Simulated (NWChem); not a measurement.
# Single-point calculation of CH5AlOS (part 1 of 3)

System: CH5AlOS, SMILES [CH3][Al]([OH])[SH].
Method: PKZB/STO-3G, RKS, COSMO solvent cs2 (NWChem 7.3.0).

The geometry comes from this level: PBE0-D4/def2-TZVP.

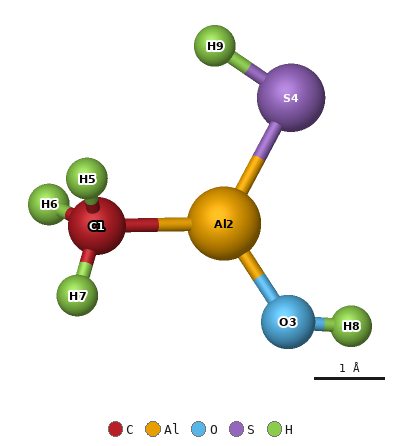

The structure as given in the input (ball-and-stick view, seen at a tilt; atoms are numbered from 1 in the order of the input). Sticks mark near contacts. Bond lengths as drawn: Al–C 1.94 Å, Al–O 1.69 Å, Al–S 2.19 Å, C–H 1.09 Å, H–O 0.96 Å and H–S 1.34 Å.

Input:
```
START mol
TITLE "CH5AlOS"
memory 2200 mb
charge 0
GEOMETRY noautosym nocenter
  zmatrix
    C
    Al 1 r2
    O 2 r3 1 a3
    S 2 r4 3 a4 1 d4
    H 1 r5 2 a5 3 d5
    H 1 r6 5 a6 2 d6
    H 1 r7 5 a7 6 d7
    H 3 r8 2 a8 1 d8
    H 4 r9 2 a9 3 d9
  variables
    r2 1.937127
    r3 1.693565
    a3 119.66681
    r4 2.192116
    a4 117.36571
    d4 179.97005
    r5 1.093763
    a5 111.23238
    d5 119.73856
    r6 1.09382
    a6 107.02772
    d6 -121.7421
    r7 1.092231
    a7 108.0804
    d7 -116.21667
    r8 0.955239
    a8 124.51672
    d8 -179.95648
    r9 1.34394
    a9 92.9421
    d9 179.99212
  end
END
BASIS cartesian
  * library STO-3G
END
COSMO
  dielec 2.6105
END
DFT
  xc xpkzb99 cpkzb99
  mult 1
  grid fine
END
ESP
  restrain
  recalculate
END
TASK dft energy
TASK esp
```

Command:
```bash
nwchem mol.nw > mol.out
```

What the program printed:
```
Northwest Computational Chemistry Package (NWChem) 7.3.0
             --------------------------------------------------------

           Job information
           ---------------

    nwchem branch   = 7.3.0
    use scalapack   = T
    input           = mol.nw
    prefix          = mol.
    data base       = ./mol.db
    status          = startup
    nproc           =        1

           Memory information
           ------------------

    heap     =     72089600 doubles =      550.0 Mbytes
    stack    =     72089597 doubles =      550.0 Mbytes
    global   =    144179200 doubles =     1100.0 Mbytes (distinct from heap & stack)
    total    =    288358397 doubles =     2200.0 Mbytes
    verify   = yes
    hardfail = no

           Directory information
           ---------------------

  0 permanent = .
  0 scratch   = .

                                NWChem Input Module
                                -------------------

                                      CH5AlOS
                                      -------

 Scaling coordinates for geometry "geometry" by  1.889725989
 (inverse scale =  0.529177249)

                             Geometry "geometry" -> ""
                             -------------------------

 Output coordinates in angstroms (scale by  1.889725989 to convert to a.u.)

  No.       Tag          Charge          X              Y              Z
 ---- ---------------- ---------- -------------- -------------- --------------
    1 C                    6.0000     0.00000000     0.00000000     0.00000000
    2 Al                  13.0000     0.00000000     0.00000000     1.93712700
    3 O                    8.0000     1.47156975     0.00000000     2.77536616
    4 S                   16.0000    -1.83914038    -0.00101764     3.12999504
    5 H                    1.0000    -0.50572471    -0.88524495    -0.39610781
    6 H                    1.0000    -0.52534785     0.87346373    -0.39687900
    7 H                    1.0000     1.01990428     0.01098612    -0.39069568
    8 H                    1.0000     1.55233135    -0.00059784     3.72718481
    9 H                    1.0000    -2.62737174    -0.00054258     2.04147962

      Atomic Mass
      -----------

      C                 12.000000
      Al                26.981540
      O                 15.994910
      S                 31.972070
      H                  1.007825

 Effective nuclear repulsion energy (a.u.)     196.3041065245

            Nuclear Dipole moment (a.u.)
            ----------------------------
        X                 Y               Z
 ---------------- ---------------- ----------------
   -35.4132700656    -0.0344266265   192.8474496532

                                Z-matrix (user)
                                --------

 Units are Angstrom for bonds and degrees for angles

      Type          Name      I     J     K     L     M      Value
      ----------- --------  ----- ----- ----- ----- ----- ----------
    1 Stretch      r2          2     1                       1.93713
    2 Stretch      r3          3     2                       1.69357
    3 Bend         a3          3     2     1               119.66681
    4 Stretch      r4          4     2                       2.19212
    5 Bend         a4          4     2     3               117.36571
    6 Torsion      d4          4     2     3     1         179.97005
    7 Stretch      r5          5     1                       1.09376
    8 Bend         a5          5     1     2               111.23238
    9 Torsion      d5          5     1     2     3         119.73856
   10 Stretch      r6          6     1                       1.09382
   11 Bend         a6          6     1     5               107.02772
   12 Torsion      d6          6     1     5     2        -121.74210
   13 Stretch      r7          7     1                       1.09223
   14 Bend         a7          7     1     5               108.08040
   15 Torsion      d7          7     1     5     6        -116.21667
   16 Stretch      r8          8     3                       0.95524
   17 Bend         a8          8     3     2               124.51672
   18 Torsion      d8          8     3     2     1        -179.95648
   19 Stretch      r9          9     4                       1.34394
   20 Bend         a9          9     4     2                92.94210
   21 Torsion      d9          9     4     2     3         179.99212

            XYZ format geometry
            -------------------
     9
 geometry
 C                     0.00000000     0.00000000     0.00000000
 Al                    0.00000000     0.00000000     1.93712700
 O                     1.47156975     0.00000000     2.77536616
 S                    -1.83914038    -0.00101764     3.12999504
 H                    -0.50572471    -0.88524495    -0.39610781
 H                    -0.52534785     0.87346373    -0.39687900
 H                     1.01990428     0.01098612    -0.39069568
 H                     1.55233135    -0.00059784     3.72718481
 H                    -2.62737174    -0.00054258     2.04147962

 ==============================================================================
                                internuclear distances
 ------------------------------------------------------------------------------
       center one      |      center two      | atomic units |  angstroms
 ------------------------------------------------------------------------------
    2 Al               |   1 C                |     3.66064  |     1.93713
    3 O                |   2 Al               |     3.20037  |     1.69357
    4 S                |   2 Al               |     4.14250  |     2.19212
    5 H                |   1 C                |     2.06691  |     1.09376
    6 H                |   1 C                |     2.06702  |     1.09382
    7 H                |   1 C                |     2.06402  |     1.09223
    8 H                |   3 O                |     1.80514  |     0.95524
    9 H                |   4 S                |     2.53968  |     1.34394
 ------------------------------------------------------------------------------
                         number of included internuclear distances:          8
 ==============================================================================

 ==============================================================================
                                 internuclear angles
 ------------------------------------------------------------------------------
        center 1       |       center 2       |       center 3       |  degrees
 ------------------------------------------------------------------------------
    2 Al               |   1 C                |   5 H                |   111.23
    2 Al               |   1 C                |   6 H                |   111.27
    2 Al               |   1 C                |   7 H                |   110.96
    5 H                |   1 C                |   6 H                |   107.03
    5 H                |   1 C                |   7 H                |   108.08
    6 H                |   1 C                |   7 H                |   108.10
    1 C                |   2 Al               |   3 O                |   119.67
    1 C                |   2 Al               |   4 S                |   122.97
    3 O                |   2 Al               |   4 S                |   117.37
    2 Al               |   3 O                |   8 H                |   124.52
    2 Al               |   4 S                |   9 H                |    92.94
 ------------------------------------------------------------------------------
                            number of included internuclear angles:         11
 ==============================================================================

 Summary of "ao basis" -> "" (cartesian)
 ------------------------------------------------------------------------------
       Tag                 Description            Shells   Functions and Types
 ---------------- ------------------------------  ------  ---------------------
 *                           STO-3G                   on all atoms

                                 NWChem DFT Module
                                 -----------------

                                      CH5AlOS

                      Basis "ao basis" -> "ao basis" (cartesian)
                      -----
  [basis functions not shown]

 Summary of "ao basis" -> "ao basis" (cartesian)
 ------------------------------------------------------------------------------
       Tag                 Description            Shells   Functions and Types
 ---------------- ------------------------------  ------  ---------------------
 C                           STO-3G                  3        5   2s1p
 Al                          STO-3G                  5        9   3s2p
 O                           STO-3G                  3        5   2s1p
 S                           STO-3G                  5        9   3s2p
 H                           STO-3G                  1        1   1s

 Summary of "ao basis" -> "ao basis" (cartesian)
 ------------------------------------------------------------------------------
       Tag                 Description            Shells   Functions and Types
 ---------------- ------------------------------  ------  ---------------------
 C                           STO-3G                  3        5   2s1p
 Al                          STO-3G                  5        9   3s2p
 O                           STO-3G                  3        5   2s1p
 S                           STO-3G                  5        9   3s2p
 H                           STO-3G                  1        1   1s

 in cosmo_initialize ...

 solvent parameters
 solvname_short: unkn
 solvname_long:  unknown
 dielec:        2.6105

          ---------------
          -cosmo- solvent
          ---------------
 Cosmo: York-Karplus, doi: 10.1021/jp992097l
 dielectric constant -eps-     =   2.61
 screen = (eps-1)/(eps    )    =   0.61693
 surface charge correction     = lagrangian

   van der Waals surface
 --------------------------

 ---------- ATOMIC COORDINATES (A.U.) ------------ VDWR(ANG.) --
     1    0.00000000    0.00000000    0.00000000     2.000
     2    0.00000000    0.00000000    3.66063924     1.404
     3    2.78086360    0.00000000    5.24468156     1.720
     4   -3.47547138   -0.00192306    5.91483298     2.160
     5   -0.95568112   -1.67287039   -0.74853521     1.300
     6   -0.99276349    1.65060711   -0.74999257     1.300
     7    1.92733963    0.02076076   -0.73830778     1.300
     8    2.93348090   -0.00112975    7.04335800     1.300
     9   -4.96501266   -0.00102532    3.85783709     1.300
 number of segments per atom =         32
 number of   points per atom =         32
 atom (   nspa,  nppa )
 ----------------------
    1 (     22,     0 )       0
    2 (      8,     0 )       0
    3 (     20,     0 )       0
    4 (     28,     0 )       0
    5 (     14,     0 )       0
    6 (     14,     0 )       0
    7 (     15,     0 )       0
    8 (     16,     0 )       0
    9 (     16,     0 )       0
 number of -cosmo- surface points =      153
 molecular surface =    137.538 angstrom**2
 molecular volume  =    100.195 angstrom**3
 G(cav/disp)       =      1.548 kcal/mol
 -lineq- algorithm             =   0
 -bem- low  level              =   2
 -bem- from -octahedral-
 gaussian surface charge width =   4.50000
 degree of switching           =   1.00000
 switching function tolerance  =   0.00010
 atomic radii =
 --------------
    1  6.000  2.000
    2 13.000  1.404
    3  8.000  1.720
    4 16.000  2.160
    5  1.000  1.300
    6  1.000  1.300
    7  1.000  1.300
    8  1.000  1.300
    9  1.000  1.300
 ...... end of -cosmo- initialization ......

  Caching 1-el integrals

            General Information
            -------------------
          SCF calculation type: DFT
          Wavefunction type:  closed shell.
          No. of atoms     :     9
          No. of electrons :    48
           Alpha electrons :    24
            Beta electrons :    24
          Charge           :     0
          Spin multiplicity:     1
          Use of symmetry is: off; symmetry adaption is: off
          Maximum number of iterations:  50
          AO basis - number of functions:    33
                     number of shells:    21
          Convergence on energy requested:  1.00D-06
          Convergence on density requested:  1.00D-05
          Convergence on gradient requested:  5.00D-04

              XC Information
              --------------
                  PKZB metaGGA Exchange Functional  1.000
             PKZB99 metaGGA Correlation Functional  1.000

             Grid Information
             ----------------
          Grid used for XC integration:  fine
          Radial quadrature: Mura-Knowles
          Angular quadrature: Lebedev.
          Tag              B.-S. Rad. Rad. Pts. Rad. Cut. Ang. Pts.
          ---              ---------- --------- --------- ---------
          C                   0.70       70          10.0       590
          Al                  1.25      123           8.0       770
          O                   0.60       70          11.0       590
          S                   1.00      123          11.0       770
          H                   0.35       60          11.0       590
          Grid pruning is: on
          Number of quadrature shells:   686
          Spatial weights used:  Erf1

          Convergence Information
          -----------------------
          Convergence aids based upon iterative change in
          total energy or number of iterations.
          Levelshifting, if invoked, occurs when the
          HOMO/LUMO gap drops below (HL_TOL):  1.00D-02
          DIIS, if invoked, will attempt to extrapolate
          using up to (NFOCK): 10 stored Fock matrices.

                    Damping( 0%)  Levelshifting(0.5)       DIIS
                  --------------- ------------------- ---------------
          dE  on:    start            ASAP                start
          dE off:    2 iters         50 iters            50 iters

      Screening Tolerance Information
      -------------------------------
          Density screening/tol_rho:  1.00D-10
          AO Gaussian exp screening on grid/accAOfunc:  14
          CD Gaussian exp screening on grid/accCDfunc:  20
          XC Gaussian exp screening on grid/accXCfunc:  20
          Schwarz screening/accCoul:  1.00D-08

      Superposition of Atomic Density Guess
      -------------------------------------

 Sum of atomic energies:        -745.26664865

      Non-variational initial energy
      ------------------------------

 Total energy =    -745.260490
 1-e energy   =   -1432.706723
 2-e energy   =     491.142126
 HOMO         =      -0.127696
 LUMO         =       0.306635

   Time after variat. SCF:      0.1
   Time prior to 1st pass:      0.1

 Grid_pts file          = ./mol.gridpts.0
 Record size in doubles =  12289        No. of grid_pts per rec  =   3070
 Max. records in memory =    191        Max. recs in file   = *********

           Memory utilization after 1st SCF pass:
           Heap Space remaining (MW):       36.19            36185272
          Stack Space remaining (MW):       72.09            72089180

   convergence    iter        energy       DeltaE   RMS-Dens  Diis-err    time
 ---------------- ----- ----------------- --------- --------- ---------  ------
     COSMO gas phase
 d= 0,ls=0.0,diis     1   -747.1116989359 -9.43D+02  8.99D-02  6.64D-01     0.7
 d= 0,ls=0.0,diis     2   -746.3357062471  7.76D-01  6.79D-02  6.16D+00     1.0
 d= 0,ls=0.0,diis     3   -747.2308656546 -8.95D-01  2.03D-02  8.02D-02     1.4
 d= 0,ls=0.0,diis     4   -747.2451915744 -1.43D-02  6.85D-03  2.60D-02     1.8
 d= 0,ls=0.0,diis     5   -747.2508762931 -5.68D-03  8.78D-04  4.17D-04     2.2
  Resetting Diis
 d= 0,ls=0.0,diis     6   -747.2509612444 -8.50D-05  2.14D-04  3.31D-05     2.6
 d= 0,ls=0.0,diis     7   -747.2509663531 -5.11D-06  1.10D-04  1.77D-06     3.0
 d= 0,ls=0.0,diis     8   -747.2509660982  2.55D-07  6.63D-05  3.26D-06     3.4
 d= 0,ls=0.0,diis     9   -747.2509666578 -5.60D-07  1.14D-05  8.78D-08     3.8
 d= 0,ls=0.0,diis    10   -747.2509666730 -1.52D-08  2.28D-06  3.54D-09     4.2

           Memory utilization after 1st SCF pass:
           Heap Space remaining (MW):       36.18            36184720
          Stack Space remaining (MW):       72.09            72089180

   convergence    iter        energy       DeltaE   RMS-Dens  Diis-err    time
 ---------------- ----- ----------------- --------- --------- ---------  ------
     COSMO solvation phase
 d= 0,ls=0.0,diis     1   -747.2660173210 -1.51D-02  6.42D-03  3.85D-03     4.7
 d= 0,ls=0.0,diis     2   -747.2662641888 -2.47D-04  2.85D-03  5.15D-03     5.1
 d= 0,ls=0.0,diis     3   -747.2672969877 -1.03D-03  7.73D-04  1.45D-04     5.6
 d= 0,ls=0.0,diis     4   -747.2673173998 -2.04D-05  2.99D-04  5.86D-05     6.1
 d= 0,ls=0.0,diis     5   -747.2673285354 -1.11D-05  4.36D-05  7.10D-07     6.5
 d= 0,ls=0.0,diis     6   -747.2673287110 -1.76D-07  6.15D-06  1.63D-08     6.9
```

Timing: the NWChem run behind this (9 atoms in its input) needed 7.8 s of wall time on one thread of Intel Xeon 6975P-C (Granite Rapids). The host was shared, so the time is rough.
